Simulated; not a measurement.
# AlBH (quartet): correlated methods under varied settings at distance B1–Al2 = 1.941 Å

What do other methods and options give for AlBH (quartet) at this geometry, and how long do they take?

Method: the settings change from run to run; program: unnamed code, Gaussian basis.

26 further runs of the same task are left out: 22 that didn't finish, 4 set aside as unsound or not needed.

## 1. The system

The geometry derives from a PBE0/def2-TZVP stationary point (not a proven minimum). One bond is set to the value named and the two fragments are kept rigid.

3 atoms, charge 0, spin multiplicity 4.

Atoms are counted from 1 here; the program's logs count them from 0.

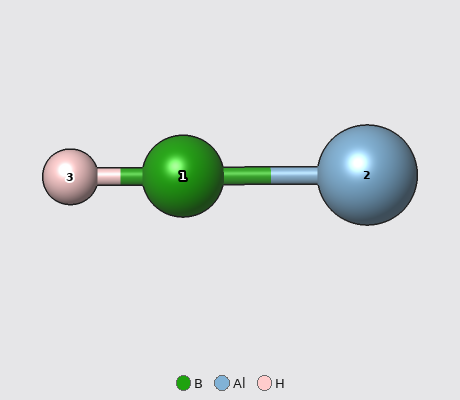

The geometry (boron green, aluminium light blue, hydrogen pink); atoms are numbered from 1 in the order of the file.

## 2. CASCI(3,5)/def2-SVP

The input, in.yaml:

```yaml
crystal:
  periodic: [false, false, false]
  atoms:
    - {symbol: B, position_ang: [0.000000, 0.000000, 0.251900]}
    - {symbol: Al, position_ang: [0.000000, 0.000000, -1.688900]}
    - {symbol: H, position_ang: [0.000000, 0.000000, 1.437000]}
basis:
  gaussian: {orbitals: def2-SVP}
magnetization: {spin_polarized: false, initial_magnetization: 3}
correlation: {active_space: {window: {electrons: 3, orbitals: 5}, fixed_orbitals: true}}
output: {forces: true}
```

Command:

```bash
$ dft run in.yaml --threads 1 --pin off --events-out ev --progress --plain --max-ram 2393MiB
```

Log:

```text
Functional definition: HF
  name "HF"
  cite "Fock, Z. Phys. 61, 126 (1930) doi:10.1007/BF01340294"
  parent pbe
  exchange = exact_x
  correlation = 0
355 factors; integrals over basis functions are off by at most 9.7e-4 eV
mean field evaluation 1: about -7263.2760 eV, gradient 9.3e0 eV
mean field evaluation 2: about -7263.2909 eV, gradient 9.3e0 eV
mean field evaluation 4: about -7264.2282 eV, gradient 2.4e0 eV
mean field evaluation 8: about -7264.3222 eV, gradient 4.7e-1 eV
mean field evaluation 16: about -7264.3397 eV, gradient 2.7e-6 eV
mean field -7264.33974321 eV, -266.9595616166 hartree, gradient 2.7e-6 eV, S^2 3.750000; 2 other end points of the search recorded, 0 dependent functions left out
reference -7264.33974321 eV, -266.9595616166 hartree; 11, 8 occupied and 26, 29 virtual orbitals, 355 factors
state -7264.49786685 eV, -266.9653725534 hartree
the calculation of the forces begins
Total energy: -7264.49786685 eV, -266.9653725534 hartree
Atom 0 at     0.000000     0.000000     0.251900 Å, force    -0.000000    -0.000000     0.004144 eV/Å
Atom 1 at     0.000000     0.000000    -1.688900 Å, force     0.000000     0.000000    -0.079516 eV/Å
Atom 2 at     0.000000     0.000000     1.437000 Å, force     0.000000     0.000000     0.075372 eV/Å
Dipole moment:    -0.000000     0.000000    -0.298060 e Å
```

It took 0.37 s on 1 thread of Arm Neoverse V1, shared host.

From the report: 4 determinants; active occupations 1.00, 0.98, 0.98, 0.02, 0.02.

## 3. BCCD(T)/6-31G

The input, in.yaml:

```yaml
crystal:
  periodic: [false, false, false]
  atoms:
    - {symbol: B, position_ang: [0.000000, 0.000000, 0.251900]}
    - {symbol: Al, position_ang: [0.000000, 0.000000, -1.688900]}
    - {symbol: H, position_ang: [0.000000, 0.000000, 1.437000]}
basis:
  gaussian: {orbitals: 6-31G}
magnetization: {spin_polarized: false, initial_magnetization: 3}
hamiltonian: {xc: {name: PBE}}
correlation: {method: bccd_t, electrons: all}
```

Same command.

Log (excerpt; [...] marks lines left out):

```text
Functional definition: PBE
  name "PBE"
  cite "Perdew, Burke & Ernzerhof, Phys. Rev. Lett. 77, 3865 (1996) doi:10.1103/PhysRevLett.77.3865"
  parent pbe
[...]
296 factors; integrals over basis functions are off by at most 2.5e-4 eV
[...]
mean field -7279.66043789 eV, -267.5225867614 hartree, gradient 8.9e-7 eV, S^2 3.750000; 2 other end points of the search recorded, 0 dependent functions left out
[...]
reference -7265.93286590 eV, -267.0181077955 hartree; 11, 8 occupied and 13, 16 virtual orbitals, 296 factors
second order -2.07092174 eV of doubles, -0.25481220 eV of singles
cycle   1  -2.60091394 eV  change   -2.8e-1 eV  update   5.5e-2
[...]
cycle  10  -2.74711398 eV  change   -7.2e-7 eV  update   7.5e-6
perturbative correction -0.07860912 eV, -0.0028888318 hartree
Total energy: -7268.75858900 eV, -267.1219512042 hartree
```

It took 1.6 s on 1 thread of Arm Neoverse V1, shared host.

From the report: correlation -2.8257 eV; largest double amplitude 0.10.

## 4. HF/6-31++G**

Changes to in.yaml since step 3:

```diff
@@ -7,5 +7,5 @@
 basis:
-  gaussian: {orbitals: 6-31G}
+  gaussian: {orbitals: "6-31++G**"}
 magnetization: {spin_polarized: false, initial_magnetization: 3}
-hamiltonian: {xc: {name: PBE}}
-correlation: {method: bccd_t, electrons: all}
+hamiltonian: {xc: hf}
+output: {forces: true, orbitals: {seedname: orbitals}}
```

The command is unchanged.

Log (excerpt; [...] marks lines left out):

```text
Functional definition: HF
  name "HF"
  cite "Fock, Z. Phys. 61, 126 (1930) doi:10.1007/BF01340294"
  parent pbe
[...]
403 factors; integrals over basis functions are off by at most 1.2e-3 eV
[...]
mean field -7266.73015139 eV, -267.0474074969 hartree, gradient 2.5e-5 eV, S^2 3.750000; 0 other end points of the search recorded, 0 dependent functions left out
[...]
reference -7266.73015139 eV, -267.0474074969 hartree; 11, 8 occupied and 37, 40 virtual orbitals, 403 factors
Total energy: -7266.73015139 eV, -267.0474074969 hartree
Atom 0 at     0.000000     0.000000     0.251900 Å, force     0.000000    -0.000000    -0.097378 eV/Å
Atom 1 at     0.000000     0.000000    -1.688900 Å, force    -0.000000    -0.000000     0.334377 eV/Å
Atom 2 at     0.000000     0.000000     1.437000 Å, force    -0.000000     0.000000    -0.236999 eV/Å
Dipole moment:    -0.000000     0.000000    -0.379710 e Å
```

It took 0.51 s on 1 thread of Arm Neoverse V1, shared host.

## 5. CCSDT on UHF/cc-pVDZ

The input, in.yaml:

```yaml
crystal:
  periodic: [false, false, false]
  atoms:
    - {symbol: B, position_ang: [0.000000, 0.000000, 0.251900]}
    - {symbol: Al, position_ang: [0.000000, 0.000000, -1.688900]}
    - {symbol: H, position_ang: [0.000000, 0.000000, 1.437000]}
basis:
  gaussian: {orbitals: cc-pVDZ, point_charges: [{charge: 0.50, position_ang: [2.793, -0.193, -0.331]}]}
magnetization: {spin_polarized: true, initial_magnetization: 3}
correlation: {method: ccsdt, electrons: outside_noble_gas}
```

Launched as before.

Log (excerpt; [...] marks lines left out):

```text
Functional definition: HF
  name "HF"
  cite "Fock, Z. Phys. 61, 126 (1930) doi:10.1007/BF01340294"
  parent pbe
[...]
654 factors; integrals over basis functions are off by at most 1.9e-7 eV
[...]
mean field -7267.49345482 eV, -267.0754583806 hartree, gradient 2.8e-6 eV, S^2 3.759654; 6 other end points of the search recorded, 0 dependent functions left out
determinant -7267.49345482 eV, -267.0754583806 hartree, with singles and doubles -7270.89712523 eV, -267.2005409610 hartree
determinant -7265.41324919 eV, -266.9990122338 hartree, with singles and doubles -7268.26273461 eV, -267.1037288913 hartree
determinant -7264.77142756 eV, -266.9754257240 hartree, with singles and doubles -7267.64080111 eV, -267.0808732570 hartree
6 core orbitals not correlated: weight in the atoms' cores, before any rotation towards them, 1.000 or more for the frozen orbitals, at most 0.000 for the correlated occupied ones
reference -7267.49345482 eV, -267.0754583806 hartree; 5, 2 occupied and 26, 29 virtual orbitals, 654 factors
second order -2.73182841 eV of doubles, -0.00000000 eV of singles
cycle   1  -3.19044567 eV  change   -4.6e-1 eV  update   7.6e-2
[...]
cycle  16  -3.58680428 eV  change    5.6e-7 eV  update   8.1e-7
Total energy: -7271.08025910 eV, -267.2072710068 hartree
```

Wall time 5.5 s (1 thread of Arm Neoverse V1, shared host).

From the report: ⟨S²⟩ of the determinant 3.760 (pure quartet: 3.75); correlation -3.5868 eV; T1 0.029; largest double amplitude 0.09.

## 6. The runs in one table

| level | correlated | functions | energy (eV) | time |
| --- | --- | --- | --- | --- |
| CASCI(3,5)/def2-SVP |  | 37 | -7264.4979 | 0.37 s |
| BCCD(T)/6-31G (on PBE orbitals) | all | 24 | -7268.7586 | 1.6 s |
| HF/6-31++G** |  | 48 | -7266.7302 | 0.51 s |
| CCSDT on UHF/cc-pVDZ (beside a point charge) | outside noble gas | 37 | -7271.0803 | 5.5 s |

## 7. Outcome

| quantity | value |
| --- | --- |
| runs | 4 |
| quickest | CASCI(3,5)/def2-SVP, 0.37 s |
| slowest | CCSDT on UHF/cc-pVDZ (beside a point charge), 5.5 s |

What this shows: Total energies in different bases, with other cores or another treatment of relativity can't be set against each other. CCSDT on UHF/cc-pVDZ (beside a point charge) took 15 times as long as CASCI(3,5)/def2-SVP; the jobs differ in more than the method.
